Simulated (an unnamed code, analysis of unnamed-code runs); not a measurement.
# The complex V_Si-P_Si in Si (Fd-3m) at charge −1, part 2 of 2

Wanted: the geometry of V_Si-P_Si at charge −1 in Si (Fd-3m), and the states that it brings. We take a cell of 216 host atoms with 1 site emptied and 1 P put on a site of the host.

unnamed code; plane-wave PAW DFT, LDA; relaxation and single points of a defect supercell at fixed charge in a uniform background.

So far: Set-up; Relaxing the atoms, LDA.

## (3) Single point

Level of this step: plane-wave PAW DFT, LDA; single point of a charged defect supercell on the structure relaxed with LDA (unnamed code).

This run also reports how far each state near the gap is spread, and the spin density at the nuclei.

File qm1_M2.point/input.yaml:

```yaml
crystal:
  checkpoint: "../qm1_M2.relax_smeared.run"
  host: checkpoint
total_charge: -1
basis:
  ecutwfc: 420
  xc_grid: 2
hamiltonian:
  xc: lda
kpoints:
  mp_grid: { grid: [1, 1, 1] }
magnetization:
  spin_polarized: true
  initial_magnetization: 2
  spin_locking: { lock_magnetization: hard }
scf:
  occupations: { method: fermi_dirac, width: 0.01 }
  max_iter: 60
output:
  forces: true
  eigenvalues: true
  charged_corrections:
    epsilon: 13.23
    static_epsilon: 13.23
    defect_position: [0.416667, 0.416667, 0.416667]
  eigenstates: { localisation: true }
  populations: true
  efg: {}
  band_densities: [{ bands: [v1, v1] }, { bands: [c1, c1] }]
  write_density: true
  write_potential: true
  volumetric_format: npy
checkpoint:
  write: "../qm1_M2.point.run"
  compress: false
  write_wavefunctions: false
  write_every: 100000
```

Command:

```
$ dft run input.yaml --threads 4 --pin off --max-ram 18841MiB --backend cpu --events-out ev --progress --plain --runs-dir out
```

Numbers of over 12 decimals in the logs are rounded to 6 here.

The program printed:

```text
[...]
crystal.checkpoint: the structure is that of <dir>, a `relax` run, at its step 8: its result, under lda at a charge of -1 e; 215 atoms read, 0 with a starting moment; no density is read with it (checkpoint.read); crystal.structure_sha256 for this input is
[...]
Crystal: 215 atoms, lattice volume = 4256.168 Å³
Basis set: ecut = 420 eV, 83119 PW (Γ), exchange–correlation on 240×240×240 points (8 copies of the dense FFT grid, shifted against one another)
Bands: 647, of which v1, the nominal top of the filled ones, is band 431 counted from 1 (430 counted from 0)
Symmetry: 1 space group operations
[...]
k-points: 1
[...]
Starting moments: Σ|m| = 2 μB on 215 of 215 sites
[...]
SCF iter   1: F=—  HF=-130993.072532 eV  |F-HF|=—  |Δ(HF+E_count)|=         —  Δρ=2.35e-2 (↑2.35e-2 ↓2.35e-2)  dr2=9.00e1  dr2_m=5.96e-2  M=2.000 μB ∫|m|=2.004 μB  β_m=0.30  ethr=3.10e-3  ⟨swp⟩=9.0  Hψ=7880  notcnv=0  defer=92
[...]
SCF iter  10: F=-130964.102137 eV  HF=-130964.102137 eV  |F-HF|=2.04e-9  |Δ(HF+E_count)|=   7.00e-8  Δρ=2.04e-7 (↑2.02e-7 ↓2.04e-7)  dr2=1.01e-8  dr2_m=7.89e-11  M=2.000 μB ∫|m|=2.096 μB  ethr=1.14e-11  ⟨swp⟩=8.0  Hψ=6142  notcnv=0
SCF 1 converged in 10 iterations: F = -130964.102137 eV  dr2 = 1.01e-8
[...]
SCF converged after 10 iterations
Stability checked in part: among states of this total moment the steps that led to this state did not find it unstable. No probe was made; neither looks for a lower state of another moment (fixed_total_moment; see scf.lower_state_search)
Magnetization: 2.0000 μB (432.0000 up, 430.0000 down)
Absolute magnetization: 2.0989 μB (∫|ρ↑−ρ↓|, with the PAW one-centre terms)
[...]
Per-site moments (μB) at R_I (Å): [(0.00124432, 0.964120), (0.000153512, 0.963308), (0.000145412, 0.963281), [... 212 left out ...]
Free energy (F): -130964.102137 eV
[...]
Internal energy: -130964.101974 eV  (E = F + TS)
E sigma→0 (E₀):  -130964.102055 eV
Entropy (-TS):   -0.000163 eV (-0.001 meV/atom)
Fermi energy:    6.652777 (↑ 6.660442, ↓ 6.478364) eV
[...]
--- Forces (eV/Å), atoms counted from 1 ---
  atom   1  Si     0.00006883     0.00010770     0.00005454
  atom   2  Si    -0.00020437    -0.00051066    -0.00036741
  [... 36 atoms left out ...]
  atom  39  Si     0.00091202     0.00140453    -0.00094113
  atom  40  Si     0.00081754    -0.00058939     0.00106620
  [... 45 atoms left out ...]
  atom  86  Si    -0.00138624    -0.00135607     0.00051110
  [... 1 atom left out ...]
  atom  88  Si     0.00073050    -0.00106356    -0.00014597
  [... 13 atoms left out ...]
  atom 102  Si    -0.00143590     0.00017057    -0.00091075
  atom 103  Si     0.00110008     0.00031970    -0.00111089
  [... 1 atom left out ...]
  atom 105  P      0.00412012     0.00391163     0.00305085
  atom 106  Si    -0.00633232     0.00325081     0.00378622
  atom 107  Si     0.00055930     0.00415409    -0.00392707
  atom 108  Si     0.00141969    -0.00453120     0.00362796
  [... 107 atoms left out ...]
  max |Σ_I F_I| component: 7.73e-7 eV/Å
--- PAW observables at the nuclei: V_zz in 10²¹ V/m², potentials from the cell's mean, atoms counted from 1 ---
  [... 76 lines on atoms farther from the defect left out ...]
  atom  39  Si V_zz =    +0.837566   η = 0.4370   by run symmetry: allowed
            electrostatic potential = -1358.937767 V   contact ρ = 12692.423689 e/Å³   contact ρ_s (e/Å³): all electrons +0.269202, valence +0.276089
  atom  40  Si V_zz =    +0.836932   η = 0.4396   by run symmetry: allowed
[...]
atom  86  Si V_zz =    +0.831655   η = 0.4946   by run symmetry: allowed
[...]
atom  88  Si V_zz =    +0.842740   η = 0.4725   by run symmetry: allowed
[...]
atom 102  Si V_zz =    +0.830244   η = 0.4924   by run symmetry: allowed
[...]
atom 103  Si V_zz =    +0.844656   η = 0.4683   by run symmetry: allowed
[...]
atom 105  P  V_zz =    -6.230416   η = 0.0017   by run symmetry: allowed
[...]
atom 106  Si V_zz =    +1.954828   η = 0.6116   by run symmetry: allowed
[...]
atom 107  Si V_zz =    +1.973965   η = 0.5809   by run symmetry: allowed
[...]
atom 108  Si V_zz =    +1.973709   η = 0.5833   by run symmetry: allowed
[...]
--- Charged-cell corrections in eV (Makov–Payne, q = -1.000 e, ε = 13.230) ---
[...]
E_corr1          = +0.095278  (monopole, q²α_M/2εL)
[...]
--- Band table (eV) ---
[...]
--- Löwdin populations: 215 sites ---
  site symbol       q [e]    m [muB]
     0     Si      3.9678     0.0034
     1     Si      3.9670     0.0002
  [... 36 atoms left out ...]
    38     Si      3.9654     0.0453
    39     Si      3.9654     0.0452
  [... 45 atoms left out ...]
    85     Si      3.9647     0.0427
  [... 1 atom left out ...]
    87     Si      3.9648     0.0432
  [... 13 atoms left out ...]
   101     Si      3.9647     0.0429
   102     Si      3.9649     0.0433
  [... 1 atom left out ...]
   104      P      5.1086     0.0024
   105     Si      4.0334     0.2883
   106     Si      4.0335     0.2971
   107     Si      4.0334     0.2965
  [... 107 atoms left out ...]
  spilling = 0.009203 (of n_electrons = 862.000000)
--- Band densities, each state counted as filled ---
  window                                       electrons  max residual (eV)  cut levels
  bands: [v1, v1]                    1.000000 + 1.000000             1.7e-4           0
  bands: [c1, c1]                    1.000000 + 1.000000             4.7e-4           0
```

The job ended after 5.9 min (4 threads of Arm Neoverse V2, shared host; peak memory 11 GiB).

Reading the cycles: dr2 is the Hartree energy of the density residual (eV), the measure of convergence; HF is the Harris–Foulkes estimate of the energy, which meets the free energy F at convergence.

States next to the filling edge at the first k-point, on the run's own zero (eigenstates.tsv). The participation number counts the atoms that a state is spread over, of 215; bands count from 0.

```csv
spin,band,energy (eV),occupation,participation,largest share on,share
down,424,5.656,1.00,136.5,Si109,0.02
down,425,5.711,1.00,113.5,Si112,0.02
down,426,5.794,1.00,54.6,P105,0.11
down,427,6.096,1.00,178.7,Si107,0.02
down,428,6.097,1.00,180.3,Si106,0.02
down,429,6.239,1.00,161.8,P105,0.04
down,430,6.723,0.00,58.3,Si107,0.08
down,431,6.729,0.00,72.2,Si106,0.08
down,432,6.747,0.00,192.7,Si5,0.01
down,433,6.753,0.00,199.3,Si148,0.01
down,434,6.753,0.00,198.5,Si70,0.01
up,426,5.763,1.00,55.8,P105,0.11
up,427,6.068,1.00,151.0,Si107,0.03
up,428,6.070,1.00,155.2,Si106,0.04
up,429,6.225,1.00,174.5,P105,0.03
up,430,6.575,1.00,21.0,Si107,0.14
up,431,6.588,1.00,21.2,Si106,0.17
up,432,6.740,0.00,193.3,Si78,0.01
up,433,6.745,0.00,205.8,Si27,0.01
up,434,6.746,0.00,205.1,Si74,0.01
up,435,6.761,0.00,176.0,Si166,0.01
up,436,6.762,0.00,172.9,Si70,0.01
```

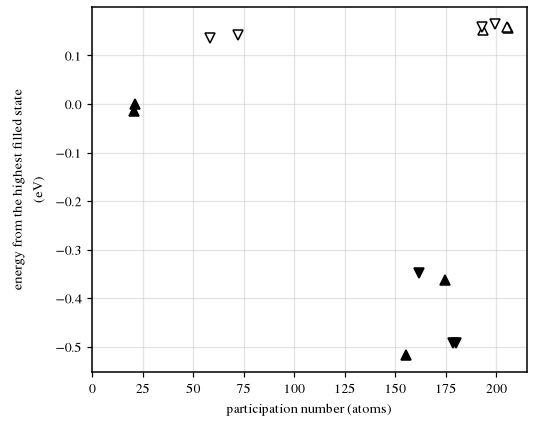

States next to the filling edge at the first k-point: energy against spread. Filled marks are occupied, open marks empty; triangles up and down are the spins.

Under LDA at the zone centre alone, the highest filled state is spin up, spread over 21 of 215 atoms, and the lowest empty one, 0.14 eV above it, is spin down, spread over 58 of 215 atoms.

Löwdin populations of the atoms near the centre, and their excess over far atoms of the same element, which can also hold differences between inequivalent host sites (the log counts sites from 0):

```csv
atom,distance from the centre (Å),electrons,excess
Si106,1.97,4.033,0.066
Si108,1.98,4.033,0.066
Si107,1.99,4.033,0.066
P105,2.25,5.109,-
Si103,3.67,3.965,-0.002
Si40,3.67,3.965,-0.002
Si39,3.67,3.965,-0.002
Si88,3.67,3.965,-0.002
```

The largest moments in the atoms' spheres: Si107 0.12, Si108 0.12, Si106 0.12, Si39 0.02, Si40 0.02, Si103 0.02 μB.

Contact couplings A = (2/3) μ0 ge μB gN μN ρs / (2S h), for each element's most abundant magnetic isotope:

```csv
atom,isotope,distance from the centre (Å),contact spin density (e/Å³),A (MHz)
Si106,29Si,1.97,3.43,-225.6
Si108,29Si,1.98,3.35,-220.6
Si107,29Si,1.99,3.35,-220.3
Si39,29Si,3.67,0.269,-17.7
Si40,29Si,3.67,0.268,-17.7
Si103,29Si,3.67,0.259,-17.1
Si88,29Si,3.67,0.258,-17.0
Si102,29Si,3.68,0.252,-16.6
Si86,29Si,3.68,0.251,-16.5
P105,31P,2.25,-0.0907,-12.2
```

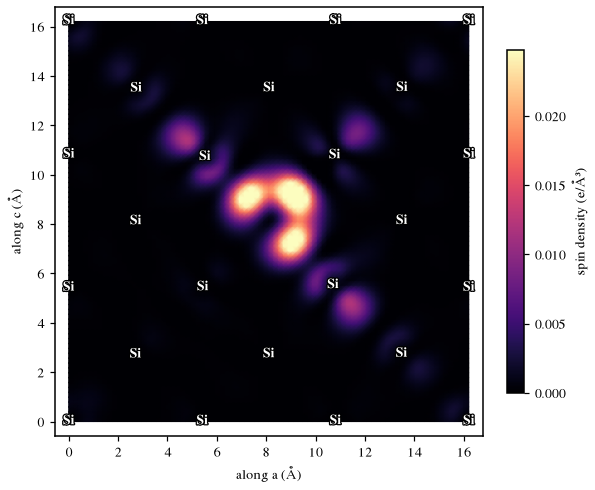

Spin density in the ac plane at fractional y = 0.417, through the centre, with atoms of Si within 0.45 Å of it.

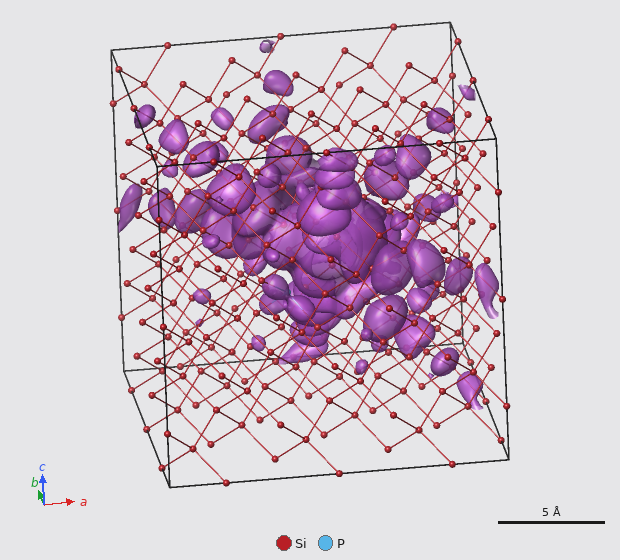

Surface of spin density = 0.0015 e/Å³, which holds about 70 % of the integral of its size.

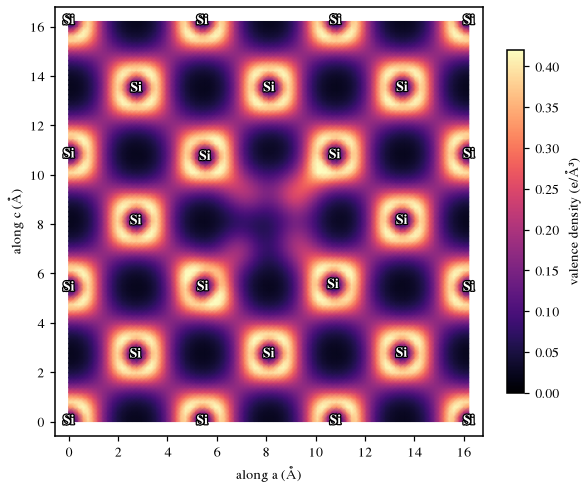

Valence density in the ac plane at fractional y = 0.417, through the centre, with atoms of Si within 0.45 Å of it. It is the smooth field of the valence electrons, not physical close to the nuclei.

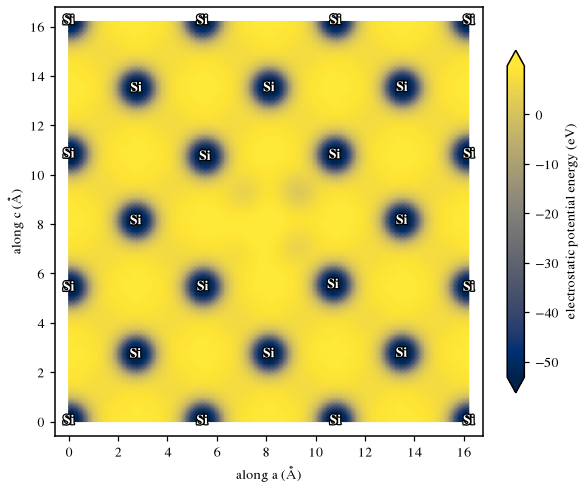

Electrostatic potential energy in the ac plane at fractional y = 0.417, through the centre, with atoms of Si within 0.45 Å of it. With pseudopotentials it is smooth inside the atoms' cores, unlike the true potential.

From the caveats of place-levels on the LDA run of this state at the zone centre alone, each cut to its opening words:

- charge −1 (2 μB): it parts from the run at its places by a charge that spreads by about 3.2 Å along one vector (2.8 Å or more is wide), by the spins about the atoms, where the [...]
- charge −1 (2 μB): its only k-point is the zone centre, where a defect's energies can be off by tenths of an eV or more
- charge −1 (2 μB): its displacements don't fall off away from the defect: farther atoms stand 0.011 Å off the host's places

## (4) Results

- charge: −1
- total moment: 2.00 μB, locked in the input
- energy over the lowest state of this charge, uncorrected: 0.21 eV
- energy gained in the first finished relaxation of this state as set up: 4.05 eV, from the randomly displaced start
- largest displacement from the ideal sites: 0.39 Å
- atoms nearest to the centre: Si 1.97, Si 1.98, Si 1.99, P 2.25, Si 3.67, Si 3.67, Si 3.67, Si 3.67, Si 3.68, Si 3.68 Å
- correction by place-levels, image charge and alignment (LDA): 0.15 eV
- highest filled state at the first k-point: spin up, spread over 21 of 215 atoms
- lowest empty state at the first k-point: 0.14 eV above it, spin down, spread over 58 of 215 atoms
- largest contact hyperfine coupling: -226 MHz (29Si, Si106)

What this shows: At charge −1 the cell relaxes by 4.05 eV from its start (a figure that depends in part on that start) in its first finished relaxation; after the last one (LDA) atoms stand up to 0.39 Å from the ideal sites; at the first k-point the highest filled state is spread over 21 of 215 atoms and the lowest empty one lies 0.14 eV above it. place-levels (LDA) holds charge −1 at 0 μB (lowest) and 2 μB (0.22 eV over the lowest), and puts (0/−1) at 0.38 eV above the valence top, with a gap of 0.44 eV. Another run of this charge, with another spin or start, lies 0.21 eV lower under LDA at the zone centre alone, so this is not the ground state. The energy fell by 4.049 eV from the randomly displaced start; against the sites as typed, Si106 ends farthest off, by 0.39 Å, once the mean shift is taken out. What this leaves open: LDA makes the gap too small and tends to spread out bound carriers.

[Logs are printed without paths, hosts, clocks, repeated set-up lines and the standing remarks that a program may print on its own settings, such as how far it seeks lower states.]

[Hosts, paths, dates, database ids (printed as entryN), source tags and the programs' standing remarks are cut or masked in the printed files.]

[A defect's name tells the site on which it was built; relaxed atoms can leave that site.]

[For some hosts the program warned that the k-mesh of the response run may be too coarse for force constants and the static dielectric constant; such warnings are not shown here.]
